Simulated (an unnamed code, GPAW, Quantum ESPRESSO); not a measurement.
# The valence band of W2C as photoemission sees it, part 5 of 8

Wanted: projected DOS of W2C, weighted into photoemission and X-ray emission spectra, at several levels of theory.

unnamed code, Quantum ESPRESSO 7.5 and GPAW 26.7.0; DFT, PBE, plane-wave PAW, default files, scalar-relativistic (the session's first sound run).

So far. Step 3 (With spin–orbit coupling): Of the bands kept, 6 cross the Fermi level on this path (spinor bands, one electron each). Step 5 (The same cell in Quantum ESPRESSO): The run ends at a pressure of -4.41 GPa, with forces up to 0.010 eV/Å.

## Step 7: Projected DOS and spectra

Level of this step: DFT, PBE, plane waves, ultrasoft GBRV pseudopotentials, scalar-relativistic (Quantum ESPRESSO).

projwfc.x splits the states by atom and shell, which the spectra need, since each shell has its own cross section.

Input file projwfc.in:

```
&projwfc
  prefix = 'pes'
  outdir = './tmp'
  filpdos = 'pes'
  ngauss = 0
  degauss = 0.00735
  DeltaE = 0.05
  Emin = -8.6
  Emax = 33.4
/
```

Launch:

```sh
$ OMP_NUM_THREADS=1 mpirun -n 2 projwfc.x -nk 2 -in projwfc.in > projwfc.out
```

Output:

```text
[banner, memory and clock lines left out]
Program PROJWFC v.7.5 starts

          URL

     ./tmp/pes.save/

     IMPORTANT: XC functional enforced from input :
     Exchange-correlation= PBE
                           (   1   4   3   4   0   0   0)
     Any further DFT definition will be discarded
     Please, verify this is what you really want

     G-vector sticks info

     negative rho (up, down):  1.350E-01 0.000E+00

     Gaussian broadening (read from input): ngauss,degauss=   0    0.007350

     Calling projwave ....

  Problem Sizes
  natomwfc =           30
  nbnd     =           26
  nkstot   =          667
  npwx     =         1116
  nkb      =           60

     Atomic states used for projection
     (read from pseudopotential files):

     state #   1: atom   1 (W  ), wfc  1 (l=0 m= 1)
     state #   2: atom   1 (W  ), wfc  2 (l=1 m= 1)
     state #   3: atom   1 (W  ), wfc  2 (l=1 m= 2)
     state #   4: atom   1 (W  ), wfc  2 (l=1 m= 3)
     state #   5: atom   1 (W  ), wfc  3 (l=2 m= 1)
     state #   6: atom   1 (W  ), wfc  3 (l=2 m= 2)
     state #   7: atom   1 (W  ), wfc  3 (l=2 m= 3)
     state #   8: atom   1 (W  ), wfc  3 (l=2 m= 4)
     state #   9: atom   1 (W  ), wfc  3 (l=2 m= 5)
     state #  10: atom   1 (W  ), wfc  4 (l=0 m= 1)
     state #  11: atom   1 (W  ), wfc  5 (l=1 m= 1)
     state #  12: atom   1 (W  ), wfc  5 (l=1 m= 2)
     state #  13: atom   1 (W  ), wfc  5 (l=1 m= 3)
     state #  14: atom   2 (W  ), wfc  1 (l=0 m= 1)
     state #  15: atom   2 (W  ), wfc  2 (l=1 m= 1)
     state #  16: atom   2 (W  ), wfc  2 (l=1 m= 2)
     state #  17: atom   2 (W  ), wfc  2 (l=1 m= 3)
     state #  18: atom   2 (W  ), wfc  3 (l=2 m= 1)
     state #  19: atom   2 (W  ), wfc  3 (l=2 m= 2)
     state #  20: atom   2 (W  ), wfc  3 (l=2 m= 3)
     state #  21: atom   2 (W  ), wfc  3 (l=2 m= 4)
     state #  22: atom   2 (W  ), wfc  3 (l=2 m= 5)
     state #  23: atom   2 (W  ), wfc  4 (l=0 m= 1)
     state #  24: atom   2 (W  ), wfc  5 (l=1 m= 1)
     state #  25: atom   2 (W  ), wfc  5 (l=1 m= 2)
     state #  26: atom   2 (W  ), wfc  5 (l=1 m= 3)
     state #  27: atom   3 (C  ), wfc  1 (l=0 m= 1)
     state #  28: atom   3 (C  ), wfc  2 (l=1 m= 1)
     state #  29: atom   3 (C  ), wfc  2 (l=1 m= 2)
     state #  30: atom   3 (C  ), wfc  2 (l=1 m= 3)

 k =   0.0000000000  0.0000000000  0.0000000000
==== e(   1) =   -53.44916 eV ====
     psi = 0.472*[#   1]+0.472*[#  14]+0.025*[#  10]+0.025*[#  23]+0.005*[#  27]

    |psi|^2 = 1.000
==== e(   2) =   -53.37389 eV ====
     psi = 0.472*[#   1]+0.472*[#  14]+0.025*[#  28]+0.008*[#  10]+0.008*[#  23]
          +0.008*[#   5]+0.008*[#  18]
    |psi|^2 = 1.000
==== e(   3) =   -18.10334 eV ====
     psi = 0.478*[#   2]+0.478*[#  15]+0.016*[#  11]+0.016*[#  24]+0.013*[#  27]

    |psi|^2 = 1.000
==== e(   4) =   -17.51573 eV ====
     psi = 0.243*[#   3]+0.243*[#   4]+0.243*[#  16]+0.243*[#  17]+0.006*[#  12]
          +0.006*[#  13]+0.006*[#  25]+0.006*[#  26]
    |psi|^2 = 1.000
==== e(   5) =   -17.51573 eV ====
     psi = 0.243*[#   3]+0.243*[#   4]+0.243*[#  16]+0.243*[#  17]+0.006*[#  12]
          +0.006*[#  13]+0.006*[#  25]+0.006*[#  26]
    |psi|^2 = 1.000
==== e(   6) =   -17.38032 eV ====
     psi = 0.235*[#   3]+0.235*[#   4]+0.235*[#  16]+0.235*[#  17]+0.013*[#  12]
          +0.013*[#  13]+0.013*[#  25]+0.013*[#  26]+0.003*[#  29]+0.003*[#  30]

    |psi|^2 = 1.000
==== e(   7) =   -17.38032 eV ====
     psi = 0.235*[#   3]+0.235*[#   4]+0.235*[#  16]+0.235*[#  17]+0.013*[#  12]
          +0.013*[#  13]+0.013*[#  25]+0.013*[#  26]+0.003*[#  29]+0.003*[#  30]

    |psi|^2 = 1.000
==== e(   8) =   -17.21982 eV ====
     psi = 0.467*[#   2]+0.467*[#  15]+0.031*[#  11]+0.031*[#  24]+0.003*[#  28]

    |psi|^2 = 1.000
==== e(   9) =     6.79266 eV ====
     psi = 0.359*[#  27]+0.264*[#  10]+0.264*[#  23]+0.027*[#  11]+0.027*[#  24]
          +0.022*[#   1]+0.022*[#  14]+0.006*[#   2]+0.006*[#  15]
    |psi|^2 = 0.999
==== e(  10) =    12.98711 eV ====
     psi = 0.361*[#  28]+0.248*[#   5]+0.248*[#  18]+0.061*[#  10]+0.061*[#  23]
          +0.010*[#   1]+0.010*[#  14]
    |psi|^2 = 0.999
==== e(  11) =    15.97811 eV ====
     psi = 0.237*[#  29]+0.237*[#  30]+0.111*[#   8]+0.111*[#   9]+0.111*[#  21]
          +0.111*[#  22]+0.018*[#   6]+0.018*[#   7]+0.018*[#  19]+0.018*[#  20]
          +0.001*[#  12]+0.001*[#  13]+0.001*[#  25]+0.001*[#  26]
    |psi|^2 = 0.998
==== e(  12) =    15.97811 eV ====
     psi = 0.237*[#  29]+0.237*[#  30]+0.111*[#   8]+0.111*[#   9]+0.111*[#  21]
          +0.111*[#  22]+0.018*[#   6]+0.018*[#   7]+0.018*[#  19]+0.018*[#  20]
          +0.001*[#  12]+0.001*[#  13]+0.001*[#  25]+0.001*[#  26]
    |psi|^2 = 0.998
==== e(  13) =    17.41092 eV ====
     psi = 0.226*[#  11]+0.226*[#  24]+0.183*[#  27]+0.161*[#  10]+0.161*[#  23]
          +0.015*[#   2]+0.015*[#  15]+0.006*[#   1]+0.006*[#  14]
    |psi|^2 = 0.997
==== e(  14) =    19.92538 eV ====
     psi = 0.485*[#   5]+0.485*[#  18]+0.007*[#  27]+0.006*[#  11]+0.006*[#  24]
          +0.001*[#  10]+0.001*[#  23]
    |psi|^2 = 0.990
==== e(  15) =    20.03898 eV ====
     psi = 0.243*[#   8]+0.243*[#   9]+0.243*[#  21]+0.243*[#  22]+0.003*[#   6]
          +0.003*[#   7]+0.003*[#  19]+0.003*[#  20]+0.002*[#  12]+0.002*[#  13]
          +0.002*[#  25]+0.002*[#  26]
    |psi|^2 = 0.995
==== e(  16) =    20.03898 eV ====
     psi = 0.243*[#   8]+0.243*[#   9]+0.243*[#  21]+0.243*[#  22]+0.003*[#   6]
          +0.003*[#   7]+0.003*[#  19]+0.003*[#  20]+0.002*[#  12]+0.002*[#  13]
          +0.002*[#  25]+0.002*[#  26]
    |psi|^2 = 0.995
[...]
+0.003*[#   9]+0.003*[#  21]+0.003*[#  22]+0.001*[#  12]+0.001*[#  13]
          +0.001*[#  25]+0.001*[#  26]
[...]
+0.003*[#   9]+0.003*[#  21]+0.003*[#  22]+0.001*[#  12]+0.001*[#  13]
          +0.001*[#  25]+0.001*[#  26]
[...]
+0.094*[#   9]+0.094*[#  21]+0.094*[#  22]+0.048*[#  29]+0.048*[#  30]

[...]
+0.094*[#   9]+0.094*[#  21]+0.094*[#  22]+0.048*[#  29]+0.048*[#  30]

[...]
+0.013*[#   5]+0.013*[#  18]
[...]
+0.101*[#  20]+0.043*[#   8]+0.043*[#   9]+0.043*[#  21]+0.043*[#  22]

[...]
+0.101*[#  20]+0.043*[#   8]+0.043*[#   9]+0.043*[#  21]+0.043*[#  22]

[...]
+0.015*[#   1]+0.015*[#  14]
[...]
+0.004*[#  18]
[...]
k =   0.0000000000  0.0000000000  0.0546844232
[...]
+0.018*[#  23]+0.005*[#  27]
[...]
+0.006*[#  14]+0.003*[#  28]
[...]
+0.004*[#  24]+0.002*[#  10]+0.002*[#  23]
[...]
+0.003*[#  25]+0.003*[#  26]
[...]
+0.003*[#  25]+0.003*[#  26]
[...]
+0.004*[#  10]+0.004*[#  23]
[...]
+0.002*[#  12]+0.002*[#  13]+0.002*[#  25]+0.002*[#  26]
[...]
+0.002*[#  12]+0.002*[#  13]+0.002*[#  25]+0.002*[#  26]
[...]
+0.003*[#  10]+0.003*[#  23]
[...]
k =   0.0000000000  0.0000000000  0.1093688465
[...]
+0.006*[#  23]+0.003*[#  27]+0.002*[#  28]
[...]
+0.009*[#  10]+0.009*[#  23]+0.006*[#   5]+0.006*[#  18]
[...]
+0.007*[#  13]+0.007*[#  25]+0.007*[#  26]
[...]
+0.007*[#  13]+0.007*[#  25]+0.007*[#  26]
[...]
+0.008*[#  23]+0.003*[#  28]+0.001*[#  27]
[...]
+0.005*[#  24]+0.004*[#  10]+0.004*[#  23]
[...]
+0.002*[#  25]+0.002*[#  26]+0.002*[#  29]+0.002*[#  30]
[...]
+0.002*[#  25]+0.002*[#  26]+0.002*[#  29]+0.002*[#  30]
[...]
+0.005*[#  12]+0.005*[#  13]+0.005*[#  25]+0.005*[#  26]
[...]
+0.005*[#  12]+0.005*[#  13]+0.005*[#  25]+0.005*[#  26]
[...]
+0.017*[#   1]+0.017*[#  14]+0.015*[#  11]+0.015*[#  24]
[...]
k =   0.0000000000  0.0000000000  0.1640532697
[...]
+0.001*[#  27]
[...]
+0.009*[#  10]+0.009*[#  23]+0.004*[#   5]+0.004*[#  18]
[...]
+0.007*[#  13]+0.007*[#  25]+0.007*[#  26]
[...]
+0.007*[#  13]+0.007*[#  25]+0.007*[#  26]
[...]
+0.002*[#  11]+0.002*[#  24]+0.002*[#  27]
[...]
+0.008*[#  10]+0.008*[#  23]+0.004*[#  27]
[...]
+0.001*[#  12]+0.001*[#  13]+0.001*[#  25]+0.001*[#  26]
[...]
k =   0.0000000000  0.0000000000  0.2187376929
[...]
+0.002*[#  28]
[...]
+0.050*[#   7]+0.050*[#  19]+0.050*[#  20]
[...]
+0.050*[#   7]+0.050*[#  19]+0.050*[#  20]
[...]
+0.001*[#  15]
[...]
k =   0.0000000000  0.0000000000  0.2734221162
[...]
+0.004*[#  18]
[...]
+0.005*[#  14]
[...]
k =   0.0000000000  0.0000000000 -0.3281065394
[...]
+0.004*[#  18]
[...]
+0.003*[#  15]
[...]
+0.008*[#  14]
[...]
+0.001*[#  15]
[...]
k =   0.0000000000  0.0481125224  0.0000000000
[...]
k =   0.0000000000  0.0481125224  0.0546844232
[...]
+0.004*[#  27]
[...]
+0.001*[#  20]
[...]
+0.001*[#  23]
[...]
+0.001*[#  26]
[...]
k =   0.0000000000  0.0481125224  0.1093688465
[...]
+0.002*[#  20]
[...]
+0.001*[#  18]
[...]
k =   0.0000000000  0.0481125224  0.1640532697
[...]
k =   0.0000000000  0.0481125224  0.2187376929
[...]
k =   0.0000000000  0.0481125224  0.2734221162
[...]
k =   0.0000000000  0.0481125224 -0.3281065394
[...]
+0.001*[#  26]
[...]
k =   0.0000000000  0.0962250449  0.0000000000
[...]
+0.001*[#  30]
[...]
+0.002*[#  26]
[...]
+0.072*[#   9]+0.072*[#  21]+0.072*[#  22]+0.041*[#  29]+0.
[... cut ...]
24*[#  16]
[...]
+0.002*[#   6]+0.002*[#   7]+0.002*[#  19]+0.002*[#  20]
[...]
+0.001*[#  24]
[...]
+0.004*[#  12]+0.004*[#  13]+0.004*[#  25]+0.004*[#  26]
[...]
+0.003*[#  29]+0.003*[#  30]
[...]
+0.003*[#   5]+0.003*[#  18]
[...]
+0.008*[#   1]+0.008*[#  14]+0.002*[#   5]+0.002*[#  18]
[...]
k =  -0.2500000000  0.5292377467 -0.1093688465
[...]
+0.001*[#  29]+0.001*[#  30]
[...]
+0.001*[#  13]+0.001*[#  25]+0.001*[#  26]
[...]
+0.001*[#   6]+0.001*[#   7]+0.001*[#  19]+0.001*[#  20]
[...]
+0.001*[#  24]
[...]
+0.003*[#  15]+0.002*[#   1]+0.002*[#  14]
[...]
+0.005*[#  17]+0.002*[#  10]+0.002*[#  23]
[...]
+0.001*[#   4]+0.001*[#  16]+0.001*[#  17]
[...]
+0.002*[#  15]+0.001*[#  27]+0.001*[#  28]
[...]
+0.001*[#   4]+0.001*[#  16]+0.001*[#  17]
[...]
+0.006*[#  25]+0.006*[#  26]
[...]
+0.007*[#  24]
[...]
+0.001*[#  11]+0.001*[#  24]
[...]
+0.010*[#  30]+0.008*[#   5]+0.008*[#  18]
[...]
+0.004*[#  29]+0.004*[#  30]+0.001*[#   1]+0.001*[#  14]
[...]
+0.005*[#  14]+0.002*[#  27]+0.001*[#   5]+0.001*[#  18]
[...]
+0.004*[#  14]+0.004*[#  18]+0.004*[#  29]+0.004*[#  30]
[...]
==== e(  25) =    31.41555 eV ====
     psi = 0.197*[#  10]+0.197*[#  23]+0.064*[#  12]+0.064*[#  13]+0.064*[#  25]
[...]
+0.004*[#  21]+0.004*[#  22]+0.002*[#   5]+0.002*[#  18]
    |psi|^2 = 0.958
==== e(  26) =    32.63403 eV ====
     psi = 0.146*[#  10]+0.146*[#  23]+0.085*[#  12]+0.085*[#  13]+0.085*[#  25]
[...]
+0.001*[#  17]+0.001*[#  18]
    |psi|^2 = 0.916

 k =  -0.2500000000  0.5292377467 -0.1640532697
==== e(   1) =   -53.38593 eV ====
     psi = 0.472*[#   1]+0.472*[#  14]+0.007*[#  10]+0.007*[#  23]+0.007*[#  29]
[...]
+0.001*[#  11]+0.001*[#  24]
    |psi|^2 = 1.000
==== e(   2) =   -53.37675 eV ====
     psi = 0.481*[#   1]+0.481*[#  14]+0.009*[#  10]+0.009*[#  23]+0.005*[#  29]
          +0.005*[#  30]+0.001*[#  12]+0.001*[#  13]+0.001*[#  25]+0.001*[#  26]

    |psi|^2 = 1.000
==== e(   3) =   -17.96286 eV ====
     psi = 0.198*[#   3]+0.198*[#   4]+0.198*[#  16]+0.198*[#  17]+0.085*[#   2]
          +0.085*[#  15]+0.010*[#  27]+0.004*[#  29]+0.004*[#  30]+0.002*[#  12]
          +0.002*[#  13]+0.002*[#  25]+0.002*[#  26]+0.001*[#   8]+0.001*[#   9]
          +0.001*[#  21]+0.001*[#  22]
    |psi|^2 = 1.000
==== e(   4) =   -17.89135 eV ====
     psi = 0.189*[#   3]+0.189*[#   4]+0.189*[#  16]+0.189*[#  17]+0.103*[#   2]
          +0.103*[#  15]+0.008*[#  29]+0.008*[#  30]+0.007*[#  28]+0.001*[#   8]
          +0.001*[#   9]+0.001*[#  21]+0.001*[#  22]+0.001*[#  10]+0.001*[#  23]

    |psi|^2 = 1.000
==== e(   5) =   -17.81373 eV ====
     psi = 0.201*[#   3]+0.201*[#   4]+0.201*[#  16]+0.201*[#  17]+0.081*[#   2]
          +0.081*[#  15]+0.007*[#  29]+0.007*[#  30]+0.005*[#  27]+0.002*[#   8]
          +0.002*[#   9]+0.002*[#  21]+0.002*[#  22]
    |psi|^2 = 1.000
==== e(   6) =   -17.64365 eV ====
     psi = 0.228*[#   3]+0.228*[#   4]+0.228*[#  16]+0.228*[#  17]+0.028*[#   2]
          +0.028*[#  15]+0.015*[#  28]+0.002*[#  12]+0.002*[#  13]+0.002*[#  25]
          +0.002*[#  26]+0.001*[#  27]+0.001*[#   8]+0.001*[#   9]+0.001*[#  21]
          +0.001*[#  22]
    |psi|^2 = 1.000
==== e(   7) =   -1
```

This step gave:

- share of occupied states in no projected shell: 0.0024 of the occupied states in the window
- DOS at the Fermi level: 1.388 states/eV/cell

The DOS has structure finer than the step of the table below, so its rows give means over 2 eV, whole bins alone (the curve runs from -16.3 to 10.2 eV). Peaks (eV: height): total -12.8: 2.83, -5.8: 4.08, -3.7: 3.25, 1.6: 3.48; W 5d -12.8: 0.886, -5.8: 1.91, -3.7: 2.21, 1.6: 3.05; C 2p -7.8: 0.745, -5.8: 1.9, 4.4: 0.389; W 6p -12.9: 0.494, -5.9: 0.235, -3.7: 0.704, 8.5: 0.439; W 6s -7.9: 0.279, -3.8: 0.143, 6.9: 0.348, 8.5: 0.390.

Table of DOS by E, zero at the Fermi level; means over each step; values in states/eV/cell:

```tsv
E (eV)	total	W 5d	C 2p	W 6p	W 6s	C 2s
-14	0.521	0.0687	0.00274	0.155	0.0885	0.205
-12	0.479	0.146	7.9e-4	0.0852	0.0156	0.231
-10	0.00482	7.8e-4	0.00144	0.00115	0.00144	6.6e-6
-8	1.05	0.376	0.401	0.111	0.149	0.0127
-6	2.00	0.933	0.883	0.124	0.0483	0.00855
-4	1.81	1.33	0.0832	0.323	0.0561	0.0110
-2	1.56	1.23	0.0851	0.197	0.0377	0.0111
0	1.59	1.39	0.120	0.0451	0.0168	0.00345
2	2.65	2.29	0.222	0.0671	0.0432	0.00960
4	1.52	0.987	0.286	0.0952	0.0661	0.0677
6	1.36	0.606	0.262	0.130	0.171	0.153
8	1.32	0.302	0.183	0.312	0.287	0.164
```

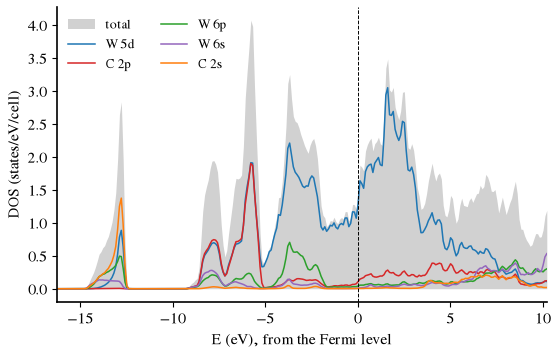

DOS, plotted against E.

This run's widths, added to any smearing of the DOS itself: Gaussian 0.1 eV, Lorentzian 0.05 eV plus 0.03 an eV of depth. Table of intensity by binding energy, zero at the Fermi level; values in % of the maximum within 13 eV:

```tsv
binding energy (eV)	21.2 eV	100 eV	250 eV	1486.7 eV	9251.7 eV
0	21.7	21.5	3.93	28.8	26.4
2	41.7	42.0	10.3	55.1	53.5
4	54.8	54.9	13.2	73.4	72.1
6	85.1	85.4	29.2	66.3	63.4
8	37.6	39.7	18.8	30.4	37.2
10	0.979	1.73	1.42	1.13	1.26
12	-	7.72	10.1	3.37	3.29
14	-	17.3	26.6	6.13	9.52
16	-	0.980	1.30	0.435	0.524
```

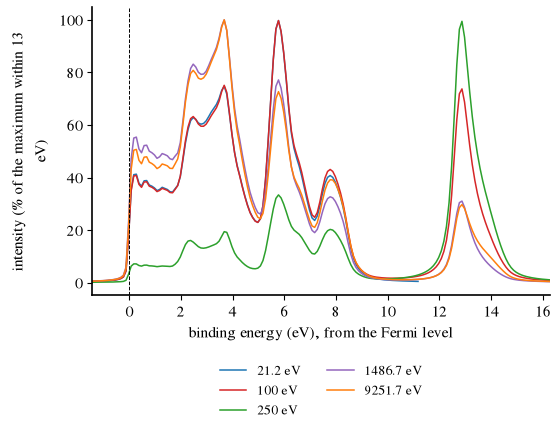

Intensity, plotted against binding energy.

Spectra as before, but with a recipe of its own (widths, and in some runs the light), which changes peak heights and what is resolved: Gaussian 0.1 eV, Lorentzian 0.05 eV plus 0.03 times the binding energy, linear light, analyser at 0°, Fermi edge at 77 K; some photon energies differ too.

[end of part 5 of 8]

[Logs are printed without paths, hosts, clocks, repeated set-up lines and the standing remarks that a program may print on its own settings, such as how far it seeks lower states.]

[Hosts, paths, dates, database ids (printed as entryN), source tags and the programs' standing remarks are cut or masked in the printed files.]

[Maps of the electrostatic potential energy from the unnamed code leave out the sawtooth potential of an applied field or a dipole correction, so their vacuum need not be flat; work functions include it.]

[Peak lists hold at most the 14 tallest peaks of each spectrum; further lines can be left out.]
